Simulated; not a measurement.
## Geometry relaxation of Si4C4F (part 1 of 3)

System: Si4C4F (slab, 9 atoms in the cell).
Method: DFT PBE, scalar-relativistic, plane waves, PAW, PAW set soft_1, spin-polarised.

The structure derives from an entry of the Crystallography Open Database. The input holds or restrains some coordinates. Forces given for the steps count only the free coordinates.

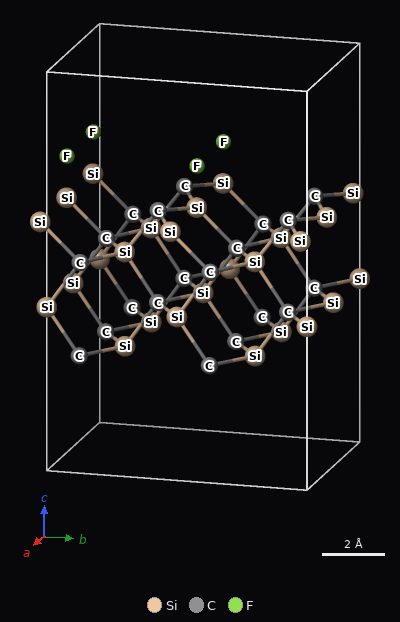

*The input geometry (ball-and-stick view of the 2 × 2 repeat of the cell, with the vacuum cut short, seen slightly off an axis). An atom can appear more than once, as a periodic image.*

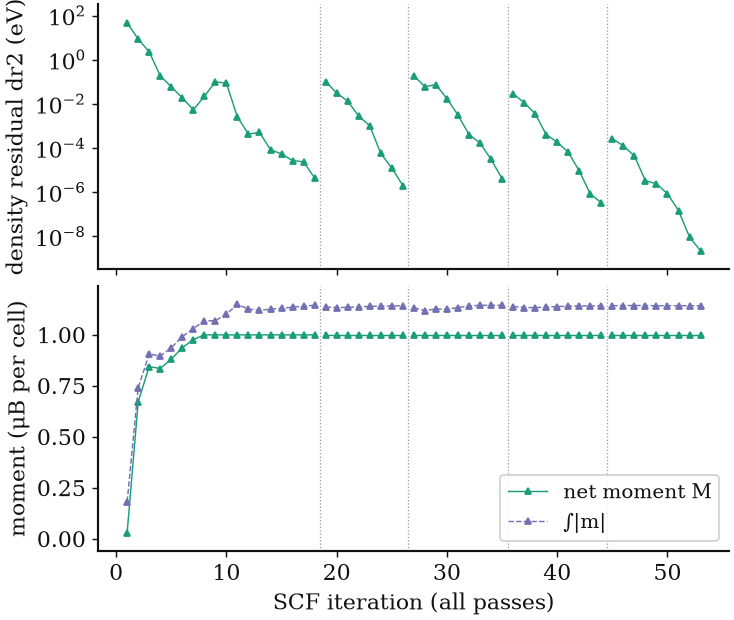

*Convergence of the self-consistent field: density residual dr2 and magnetic moment against the SCF iteration. The dotted lines part the SCF passes of the relaxation: geometry steps, rejected trials and re-solves on a re-selected basis.*

The 5 passes take 8 to 18 iterations each, 53 in all. The net moment goes from 0.0 to 1.0 μB per cell.

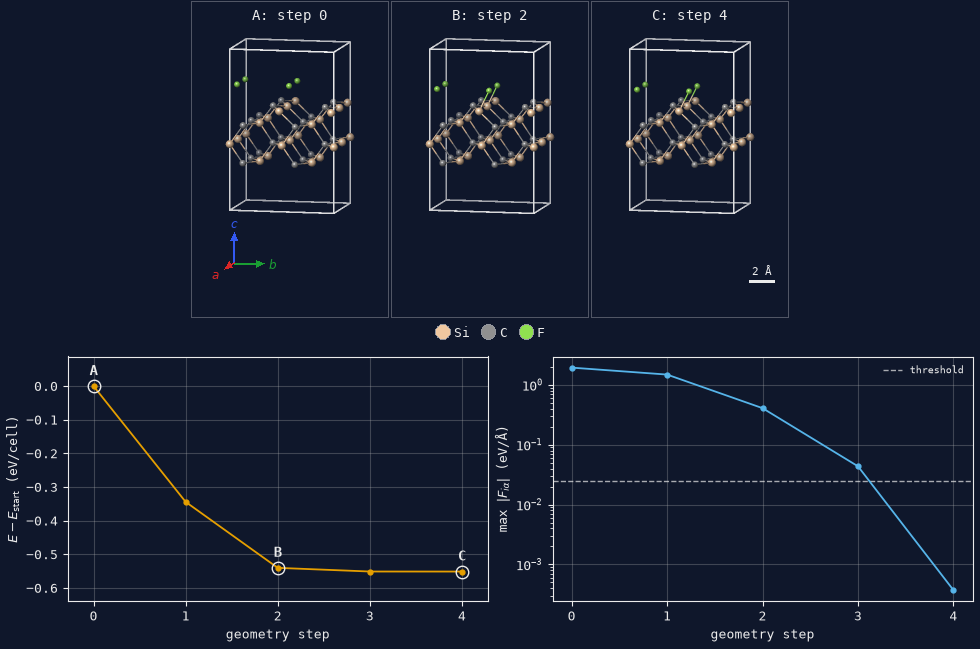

*Frames of the restrained relaxation (ball-and-stick view of the 2 × 2 repeat of the cell, with the vacuum cut short, seen slightly off an axis) above the curves, on which the letters mark them (the first geometry is step 0 here and step 1 in the log).*

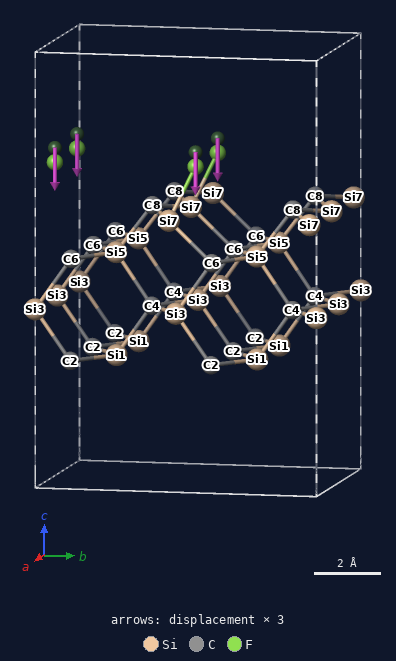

*Start (faint) and end (solid) with the displacements as pink arrows, magnified 3 times (ball-and-stick view of the 2 × 2 repeat of the cell, with the vacuum cut short, seen slightly off an axis).*

F9 moves most: 0.44 Å. Si and C stay in place. The cell doesn't change. Distances before and after: Si7–F9 2.313 → 1.948 Å. Over 4 geometry steps the energy falls by 0.551 eV per cell of the calculation. The largest force component goes from 1.9 to 0.00037 eV/Å. (Atoms are counted from 1 in the order of the input.)

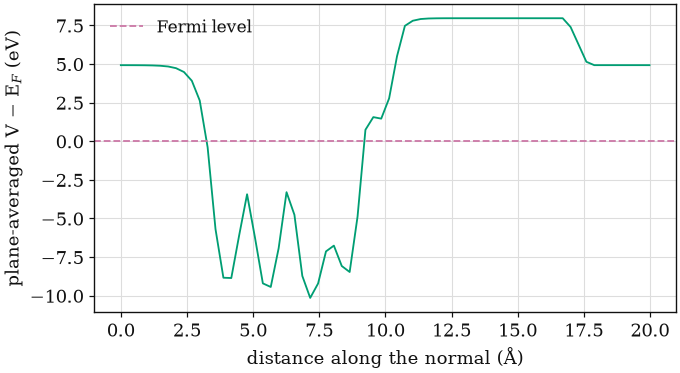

*Plane average of the electrostatic potential energy of an electron across the cell, from the Fermi level.*

The vacuum level lies 7.97 eV above the Fermi level on the upper side and 4.93 eV on the lower.

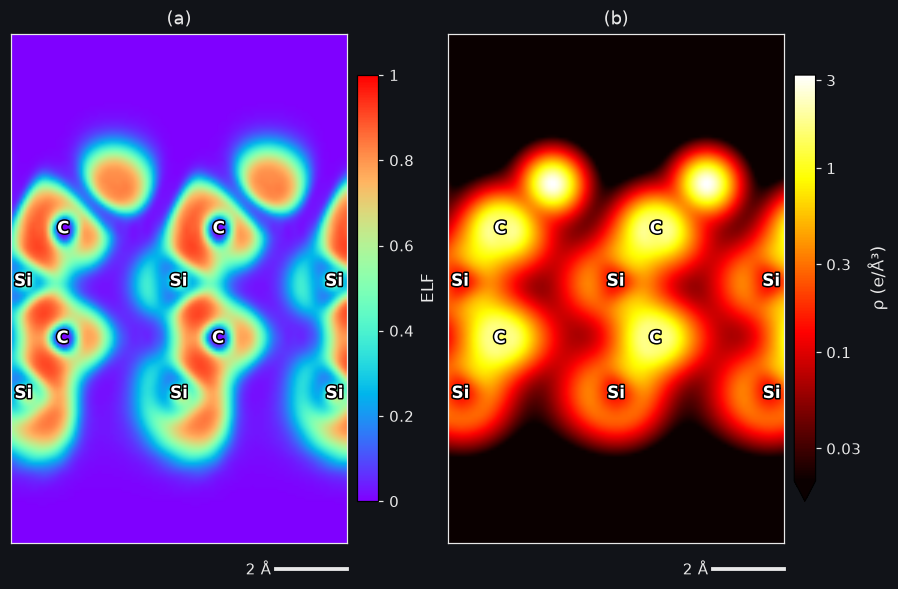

*(a) electron localisation function; (b) valence charge density (pseudo) on the (100) plane of the calculation cell, a cut from vacuum to vacuum.*

Atoms in the plane: Si and C. Si–C (1.95 Å): ρ at the midpoint is about 0.77 e/Å³; the ELF peaks at about 0.90 between the atoms (a covalent bond). The density dies away to nearly zero in the vacuum. Core electrons are frozen (PAW), so the fields are smoothed inside the atomic spheres.

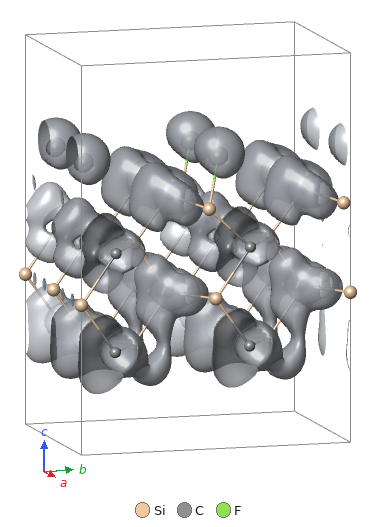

*Isosurface of the electron localisation function at 0.7 (grey), seen slightly off an axis. Core shells and regions of very low density are left out. Sticks mark near contacts.*

Profiles from the grid: Si–C (1.78 Å): the ELF peaks at about 0.95 between the atoms, as expected for localised, shared-pair bonding. Si–F (1.95 Å): the ELF peaks at about 0.75 between the atoms (a polar covalent bond).

The input and output of the run follow.

Input:
```yaml
crystal:
  lattice:
    - [3.0967389835, 0.0, 0.0]
    - [0.0, 4.3794502696, 0.0]
    - [0.0, 0.0, 20.1332068295]
  atoms:
    - { symbol: Si, position: [0.5, 0.5, 0.198676745] }
    - { symbol: C, position: [0.0, 0.25, 0.198676745] }
    - { symbol: Si, position: [0.0, 0.0, 0.2755829977] }
    - { symbol: C, position: [0.5, 0.75, 0.2755829977] }
    - { symbol: Si, position: [0.5, 0.4971400051, 0.3554907352] }
    - { symbol: C, position: [0.0, 0.2559423864, 0.3541649037] }
    - { symbol: Si, position: [0.0, 0.9498903695, 0.41689525] }
    - { symbol: C, position: [0.5, 0.7547379437, 0.428804358] }
    - { symbol: F, position: [0.6666666667, 1.088071277, 0.5152287421], spin: 1.0 }
basis:
  ecutwfc: 420
kpoints:
  mp_grid: { grid: [9, 6, 1] }
hamiltonian:
  xc: pbe
  pseudopotentials: { kind: paw, paw: { folder: soft_1 } }
scf:
  occupations: { method: gaussian, width: 0.05 }
output:
  forces: true
  eigenvalues: true
  populations: true
  write_density: true
  write_potential: true
  elf: true
  volumetric_format: npy
magnetization:
  spin_polarized: true
relax:
  adjacent_minimum: "off"
  f_tol: 0.025
  max_steps: 16
  constraints: [{ sites: [0, 1, 2, 3, 4, 5, 6, 7] }, { sites: [8], fix: xy }]
efield:
  axis: 3
  dipole_correction: true
  ramp_width: 0.04
```

Launched with:
```bash
dft run input.yaml --threads 2 --pin off --max-ram 6144MiB --backend cpu --events-out ev --progress --plain --runs-dir out
```

The program's output:
```
Engine: dft, x86_64-unknown-linux-gnu
Pseudopotentials: kind: paw
Pseudopotential: Si, paw, valence charge 4, recommended cutoff 420 eV (normal), [file]
Pseudopotential: C, paw, valence charge 4, recommended cutoff 420 eV (normal), [file]
Pseudopotential: F, paw, valence charge 7, recommended cutoff 420 eV (normal), [file]
Functional definition: PBE
  parameter kappa = 0.804
  parameter beta = 0.06672455060314922
  exchange = pbe_x(kappa = kappa, mu = beta*pi^2/3)
  correlation = pbe_c(beta = beta)
Crystal: 9 atoms, lattice volume = 273.047 Å³
Basis set: ecut = 420 eV, 5299 PW (Γ), exchange–correlation on 48×60×270 points (8 copies of the dense FFT grid, shifted against one another)
Bands: 29, of which v1, the nominal top of the filled ones, is band 20 counted from 1 (19 counted from 0)
Symmetry: 1 space group operations
k-points: 28 of 54 (time reversal used)
Non-local potential: Si, projectors of the file, l = 0: 2, l = 1: 2, l = 2: 1
Non-local potential: C, projectors of the file, l = 0: 2, l = 1: 2, l = 2: 1
Non-local potential: F, projectors of the file, l = 0: 2, l = 1: 2, l = 2: 1
PAW form: soft (Blöchl's): semilocal exchange-correlation on the pseudo side does not see the compensation charge
PAW one-centre angular grid: Si, 110 points (default); XC on 64 Gauss nodes
PAW one-centre angular grid: C, 110 points (default); XC on 64 Gauss nodes
PAW one-centre angular grid: F, 110 points (default); XC on 64 Gauss nodes
Initial density: superposition of atomic densities (neutral atoms: chi_scale 0, normalization atom)
Starting moments: Σ|m| = 1 μB on 1 of 9 sites
Initial wavefunctions: pseudopotential atomic-orbital guess
Functional: x = pbe(κ = 0.804, μ = 0.2195149727645171), c = pbe(β = 0.06672455060314922)
```

Cost: the PBE relaxation behind this (9 atoms in its input) took 88 s (wall time) on 2 threads of Intel Xeon 6975P-C (Granite Rapids), with a peak memory of 0.73 GiB. The host was shared with other jobs. The program was a development build.
